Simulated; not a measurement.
## Run report: Ti₃AlC₂, single-point calculation

System: Ti₃AlC₂ (P6₃/mmc, 12 atoms in the cell).
Method: DFT PBEsol, scalar-relativistic, plane waves, PAW, no spin polarisation.

The structure derives from an entry of the Crystallography Open Database. It belongs to a series of runs on one base structure; here: the database's cell and atoms. Figures and captions count atoms from 1; the log counts them from 0 in places.

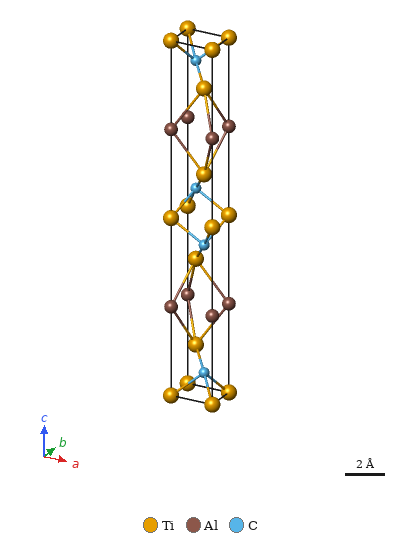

Figure 1. The input geometry (ball-and-stick view of the cell of the calculation, seen slightly off an axis). An atom can appear more than once, as a periodic image.

**Input file**
```yaml
crystal:
  lattice:
    - [3.072, 0.0, 0.0]
    - [-1.536, 2.6604300404, 0.0]
    - [0.0, 0.0, 18.73]
  atoms:
    - { symbol: Ti, position: [0.0, 0.0, 0.0] }
    - { symbol: Ti, position: [0.0, 0.0, 0.5] }
    - { symbol: Ti, position: [0.3333333333, 0.6666666667, 0.129] }
    - { symbol: Ti, position: [0.6666666667, 0.3333333333, 0.629] }
    - { symbol: Ti, position: [0.3333333333, 0.6666666667, 0.371] }
    - { symbol: Ti, position: [0.6666666667, 0.3333333333, 0.871] }
    - { symbol: Al, position: [0.0, 0.0, 0.25] }
    - { symbol: Al, position: [0.0, 0.0, 0.75] }
    - { symbol: C, position: [0.3333333333, 0.6666666667, 0.5701] }
    - { symbol: C, position: [0.6666666667, 0.3333333333, 0.0701] }
    - { symbol: C, position: [0.3333333333, 0.6666666667, 0.9299] }
    - { symbol: C, position: [0.6666666667, 0.3333333333, 0.4299] }
basis:
  ecutwfc: 420
kpoints:
  mp_grid: { grid: [12, 12, 2] }
hamiltonian:
  xc: pbesol
scf:
  occupations: { method: gaussian, width: 0.1 }
output:
  forces: true
  stress: true
  eigenvalues: true
  populations: true
```

Run on 4 threads of Intel Xeon (Granite Rapids), 32 GiB of memory available, shared host.

Launch command:
```bash
dft run input.yaml --threads 4 --pin off --max-ram 10240MiB --backend cpu --events-out ev --progress --plain --runs-dir out
```

**Output**
```
Engine: dft, x86_64-unknown-linux-gnu
Pseudopotentials: kind: paw
Pseudopotential: Ti, paw, valence charge 12, recommended cutoff 420 eV (normal), Ti.paw
Pseudopotential: Al, paw, valence charge 3, recommended cutoff 420 eV (normal), Al.paw
Pseudopotential: C, paw, valence charge 4, recommended cutoff 420 eV (normal), C.paw
Functional definition: PBEsol
  exchange = pbesol_x
  correlation = pbesol_c
Crystal: 12 atoms, lattice volume = 153.077 Å³
Basis set: ecut = 420 eV, 2991 PW (Γ), exchange–correlation on 48×48×256 points (8 copies of the dense FFT grid, shifted against one another)
Bands: 59, of which v1, the nominal top of the filled ones, is band 47 counted from 1 (46 counted from 0)
Symmetry: 24 space group operations
Space group: P63/mmc (ITA 194), of the structure as read, at distance tolerance 5.3e-5 Å
k-points: 38 of 288
Non-local potential: Ti, projectors of the file, l = 0: 3, l = 1: 2, l = 2: 3, l = 3: 1
Non-local potential: Al, projectors of the file, l = 0: 2, l = 1: 2, l = 2: 1
Non-local potential: C, projectors of the file, l = 0: 2, l = 1: 2, l = 2: 1
PAW form: soft (Blöchl's): semilocal exchange-correlation on the pseudo side does not see the compensation charge
PAW frozen core: Ti, regenerated for the run's functional, and the local potential with it (the file was generated under x = pbe(κ = 0.804, μ = 0.2195149727645171), c = pbe(β = 0.06672455060314922))
PAW frozen core: Al, regenerated for the run's functional, and the local potential with it (the file was generated under x = pbe(κ = 0.804, μ = 0.2195149727645171), c = pbe(β = 0.06672455060314922))
PAW frozen core: C, regenerated for the run's functional, and the local potential with it (the file was generated under x = pbe(κ = 0.804, μ = 0.2195149727645171), c = pbe(β = 0.06672455060314922))
PAW one-centre angular grid: Ti, 590 points (default); XC on 64 Gauss nodes
PAW one-centre angular grid: Al, 110 points (default); XC on 64 Gauss nodes
PAW one-centre angular grid: C, 110 points (default); XC on 64 Gauss nodes
Initial density: superposition of atomic densities (neutral atoms: chi_scale 0, normalization atom), corrected by the library's trained network
Initial wavefunctions: pseudopotential atomic-orbital guess
Functional: x = pbesol(κ = 0.804, μ = 0.12345679012345678), c = pbesol(β = 0.046)
SCF iter   1: F=—  HF=-16889.167580 eV  |F-HF|=—  |Δ(HF+E_count)|=         —  Δρ=5.92e-3  dr2=5.92e-2  ethr=1.77e-3  ⟨swp⟩=4.9  Hψ=8742  notcnv=0  defer=3
preconditioner: auto → Kerker (q_TF=auto, 2.515 Å⁻¹)  [metal: Δε(μ)=0.028 eV  Ē_g=5.807 eV  σ=0.100 eV  W_gap=0.15  n_scr=44 (ndim 8)  ℏωp=20.4 eV  f_vac=0.000  D(μ)=4.61/eV (n_scr^D=12)]
SCF iter   2: F=—  HF=-16889.153021 eV  |F-HF|=—  |Δ(HF+E_count)|=   1.46e-2  Δρ=2.75e-3  dr2=1.38e-2  ethr=6.29e-5  ⟨swp⟩=2.6  Hψ=3471  notcnv=0  defer=10
SCF iter   3: F=—  HF=-16889.149812 eV  |F-HF|=—  |Δ(HF+E_count)|=   3.21e-3  Δρ=3.74e-4  dr2=1.87e-4  ethr=1.47e-5  ⟨swp⟩=2.0  Hψ=2886  notcnv=0  defer=10
SCF iter   4: F=—  HF=-16889.149814 eV  |F-HF|=—  |Δ(HF+E_count)|=   2.69e-6  Δρ=1.23e-4  dr2=4.23e-5  ethr=1.99e-7  ⟨swp⟩=2.8  Hψ=3385  notcnv=0  defer=10
SCF iter   5: F=—  HF=-16889.149867 eV  |F-HF|=—  |Δ(HF+E_count)|=   5.23e-5  Δρ=3.32e-5  dr2=6.03e-6  ethr=4.50e-8  ⟨swp⟩=2.0  Hψ=2683  notcnv=0  defer=10
SCF iter   6: F=—  HF=-16889.149866 eV  |F-HF|=—  |Δ(HF+E_count)|=   8.30e-7  Δρ=1.44e-5  dr2=8.74e-7  ethr=6.41e-9  ⟨swp⟩=2.1  Hψ=2806  notcnv=0  defer=10
SCF iter   7: F=—  HF=-16889.149866 eV  |F-HF|=—  |Δ(HF+E_count)|=   1.23e-7  Δρ=5.39e-6  dr2=1.13e-7  ethr=9.29e-10  ⟨swp⟩=2.0  Hψ=2787  notcnv=0  defer=10
SCF iter   8: F=-16889.149866 eV  HF=-16889.149866 eV  |F-HF|=3.46e-9  |Δ(HF+E_count)|=   1.37e-8  Δρ=9.89e-7  dr2=4.15e-9  ethr=1.06e-10  ⟨swp⟩=9.2  Hψ=8144  notcnv=0
SCF 1 converged in 8 iterations: F = -16889.149866 eV  dr2 = 4.15e-9
  greatest PAW one-centre occupation: 0.999 electrons in one spin orbital (limit 2), on the Ti atom at site 1 (counted from 0), in its partial waves of l = 0
```

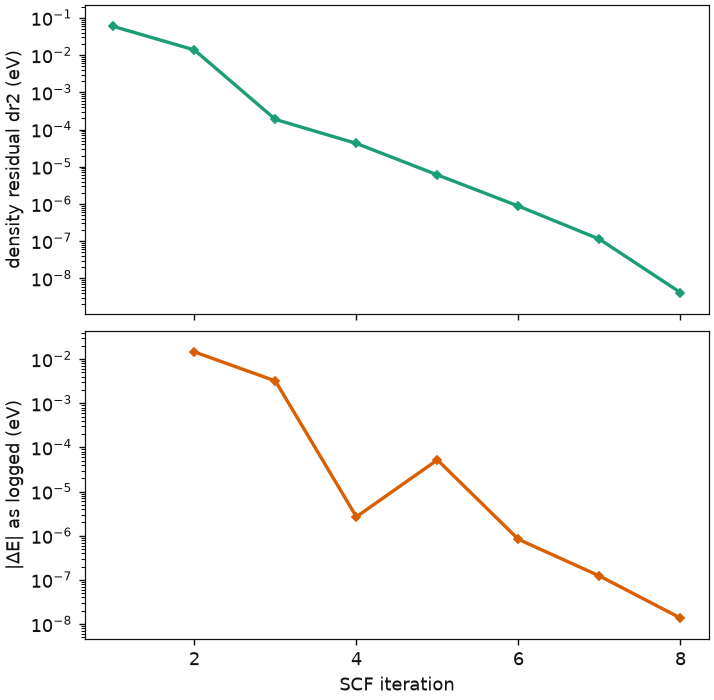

Figure 2. Convergence of the self-consistent field: density residual dr2 and size of the energy change against the SCF iteration. The residual falls at every step.

```
SCF converged after 8 iterations
Free energy (F): -16889.149866 eV
Harris-Foulkes:  -16889.149866 eV  (|F-HF|=3.46e-9)
Internal energy: -16889.126529 eV  (E = F + TS)
E sigma→0 (E₀):  -16889.138197 eV
Entropy (-TS):   -0.023337 eV (-1.945 meV/atom)
Fermi energy:    12.137054 eV
--- Per-component energies (eV) ---
  E_band       = -892.227810
  E_kinetic    = 2034.496043
  E_local      = -8544.813331  (includes V_loc(G=0)·N_el)
  E_nonlocal   = 172.101348
  E_hartree    = 3763.628450
  E_xc         = -856.481843
  E_vxc        = -1033.651317  (∫ρ·V_xc dr)
  E_paw        = -7419.254692  (= ΣΔE_a)
  E_vpaw       = -1047.613602  (= ΣTr[D̂ρ^β])
  E_aug_tail   = 0.000756  (compensation charges beyond the density's cutoff)
  E_ewald      = -6039.762245
  E_core_change = 0.958986  (= ΣΔE_core)
  E_smearing   = -0.023337  (= −TS)
  E_closure    = -0.000000  (closes the sum)
  Σ components = -16889.149866   (vs F -16889.149866, Δ=0.00e0)
--- Forces (eV/Å), atoms counted from 1 ---
  atom   1  Ti     0.00000000    -0.00000000     0.00000000
  atom   2  Ti     0.00000000    -0.00000000     0.00000000
  atom   3  Ti    -0.00000000    -0.00000000    -0.79495827
  atom   4  Ti    -0.00000000     0.00000000    -0.79495827
  atom   5  Ti     0.00000000    -0.00000000     0.79495827
  atom   6  Ti     0.00000000     0.00000000     0.79495827
  atom   7  Al    -0.00000000     0.00000000     0.00000000
  atom   8  Al     0.00000000    -0.00000000     0.00000000
  atom   9  C     -0.00000000    -0.00000000     0.04316985
  atom  10  C     -0.00000000     0.00000000     0.04316985
  atom  11  C      0.00000000    -0.00000000    -0.04316985
  atom  12  C     -0.00000000     0.00000000    -0.04316985
  max |Σ_I F_I| component: 2.08e-16 eV/Å
--- Stress (GPa, compression-positive) ---
       -5.239215       0.000000       0.000000
        0.000000      -5.239215       0.000000
        0.000000       0.000000      -8.284909
  P = ⅓ Tr σ = -6.2544 GPa (-62.544 kbar)
--- Band table (eV; the first three rows and the last of 38) ---
  k-point 0: bands = ["-44.2183", "-44.2183", "-44.1379", "-44.1379", "-44.1233", "-44.1232", "-20.8285", "-20.8275", "-20.5969", "-20.5943", "-20.4041", "-20.4026", "-20.3996", "-20.3996", "-20.3996", "-20.3996", "-20.3254", "-20.3254", "-20.3254", "-20.3254", "-20.3181", "-20.3181", "-20.3180", "-20.3180", "0.4330", "0.4610", "1.7905", "1.8781", "4.4590", "4.7099", "6.6098", "7.1759", "8.6585", "9.5675", "9.6255", "9.6255", "9.6272", "9.6272", "10.4163", "10.8057", "10.8057", "10.8106", "10.8106", "11.1280", "12.6134", "12.7652", "12.9083", "12.9083", "12.9181", "12.9181", "13.8705", "13.8705", "13.8938", "13.8938", "13.9580", "13.9580", "14.0052", "14.0052", "14.8280"]
  k-point 1: bands = ["-44.2183", "-44.2183", "-44.1379", "-44.1379", "-44.1232", "-44.1232", "-20.8280", "-20.8280", "-20.5956", "-20.5956", "-20.4034", "-20.4034", "-20.3996", "-20.3996", "-20.3996", "-20.3996", "-20.3254", "-20.3254", "-20.3254", "-20.3254", "-20.3180", "-20.3180", "-20.3180", "-20.3180", "0.4467", "0.4467", "1.8339", "1.8339", "4.5774", "4.5774", "6.8702", "6.8702", "9.0753", "9.0753", "9.6264", "9.6264", "9.6264", "9.6264", "10.8082", "10.8082", "10.8082", "10.8082", "10.8329", "10.8329", "12.6967", "12.6967", "12.9132", "12.9132", "12.9132", "12.9132", "13.8808", "13.8808", "13.8808", "13.8808", "13.9826", "13.9826", "13.9826", "13.9826", "14.8467"]
  k-point 2: bands = ["-44.2144", "-44.2144", "-44.1348", "-44.1347", "-44.1209", "-44.1208", "-20.8196", "-20.8185", "-20.5985", "-20.5961", "-20.4216", "-20.4214", "-20.4091", "-20.4078", "-20.4072", "-20.4072", "-20.3453", "-20.3452", "-20.3396", "-20.3395", "-20.3310", "-20.3309", "-20.3215", "-20.3215", "0.5520", "0.5780", "1.8565", "1.9335", "4.5935", "4.8110", "6.7663", "7.3019", "8.5728", "9.3195", "9.6570", "9.6681", "9.6698", "9.7970", "10.1370", "10.5141", "10.7759", "10.7803", "10.8220", "11.1391", "12.5932", "12.7037", "12.7321", "12.8608", "13.0014", "13.0145", "13.4938", "13.6178", "13.7263", "13.7643", "14.0145", "14.1099", "14.1231", "14.1554", "14.7972"]
  k-point 37: bands = ["-44.1506", "-44.1506", "-44.0851", "-44.0851", "-44.0851", "-44.0851", "-20.7091", "-20.7091", "-20.7089", "-20.7089", "-20.6845", "-20.6845", "-20.5754", "-20.5754", "-20.5753", "-20.5753", "-20.5583", "-20.5583", "-20.4723", "-20.4723", "-20.4713", "-20.4713", "-20.4342", "-20.4342", "2.7519", "2.7519", "2.7519", "2.7519", "7.8386", "7.8386", "8.4676", "8.4676", "8.5359", "8.5359", "8.9178", "8.9178", "9.4461", "9.4461", "9.6022", "9.6022", "9.8802", "9.8802", "10.7548", "10.7548", "10.9843", "10.9843", "11.3853", "11.3853", "12.4744", "12.4744", "14.1178", "14.1178", "14.1510", "14.1510", "14.5430", "14.5430", "14.7964", "14.7964", "14.9441"]
--- Löwdin populations: 12 sites ---
  site symbol       q [e]
     0     Ti     11.1984
     1     Ti     11.1984
     2     Ti     11.2682
     3     Ti     11.2682
     4     Ti     11.2682
     5     Ti     11.2682
     6     Al      3.4616
     7     Al      3.4616
     8      C      4.7902
     9      C      4.7902
    10      C      4.7902
    11      C      4.7902
  spilling = 0.004750 (of n_electrons = 94.000000)
```

**File populations.tsv**
```
# site	symbol	l	j	q
# orbitals = lowdin
# n_electrons = 94.000000
# spilling = 0.004750
0	Ti	0_3S	-	1.884835
0	Ti	0_4S	-	0.507599
0	Ti	1_3P	-	5.986967
0	Ti	2_3D	-	2.818957
1	Ti	0_3S	-	1.884835
1	Ti	0_4S	-	0.507599
1	Ti	1_3P	-	5.986967
1	Ti	2_3D	-	2.818957
2	Ti	0_3S	-	1.879062
2	Ti	0_4S	-	0.538275
2	Ti	1_3P	-	5.981182
2	Ti	2_3D	-	2.869702
3	Ti	0_3S	-	1.879062
3	Ti	0_4S	-	0.538275
3	Ti	1_3P	-	5.981182
3	Ti	2_3D	-	2.869702
4	Ti	0_3S	-	1.879062
4	Ti	0_4S	-	0.538275
4	Ti	1_3P	-	5.981182
4	Ti	2_3D	-	2.869702
5	Ti	0_3S	-	1.879062
5	Ti	0_4S	-	0.538275
5	Ti	1_3P	-	5.981182
5	Ti	2_3D	-	2.869702
6	Al	0_3S	-	1.069116
6	Al	1_3P	-	2.392447
7	Al	0_3S	-	1.069116
7	Al	1_3P	-	2.392447
8	C	0_2S	-	1.367097
8	C	1_2P	-	3.423091
9	C	0_2S	-	1.367097
9	C	1_2P	-	3.423091
10	C	0_2S	-	1.367097
10	C	1_2P	-	3.423091
11	C	0_2S	-	1.367097
11	C	1_2P	-	3.423091
```

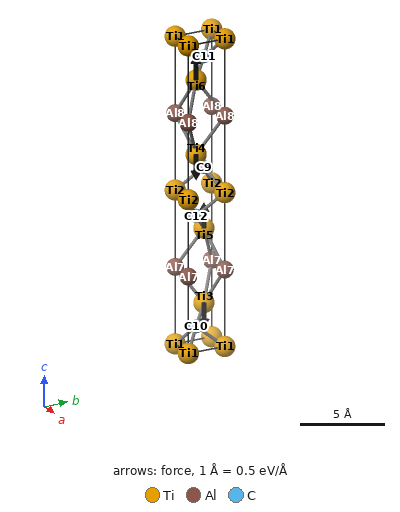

Figure 3. Forces on the atoms as black arrows (ball-and-stick view of the cell of the calculation, seen slightly off an axis; atoms are numbered from 1 in the order of the input); the smallest are left out. The largest act on Ti3, Ti4, Ti5, Ti6 (0.79 eV/Å). The geometry is not a stationary point of this energy.

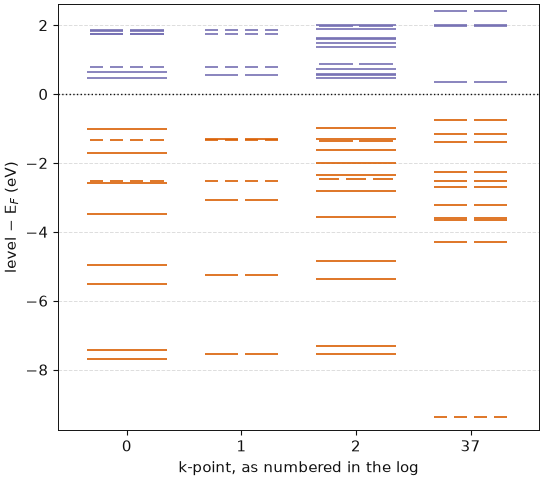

Figure 4. Kohn–Sham levels near the Fermi level (dotted) at the few k-points that the log prints; levels within 0.02 eV of each other stand side by side. The system is metallic on the full mesh.

**Summary**

```tsv
quantity	value
outcome	converged
space group (tolerance 0.01 Å)	P6₃/mmc (194)
electrons treated	94
free energy	−16889.1499 eV
Fermi energy	12.137 eV
gap on the k-point mesh	none (metallic)
pressure	−6.25 GPa
largest force (length of the vector)	0.795 eV/Å
wall time	3.5 s (CPU time 13 s)
peak memory	0.77 GiB
```

The cell is under a tension of 6.3 GPa at this level, so it is not at its equilibrium volume.
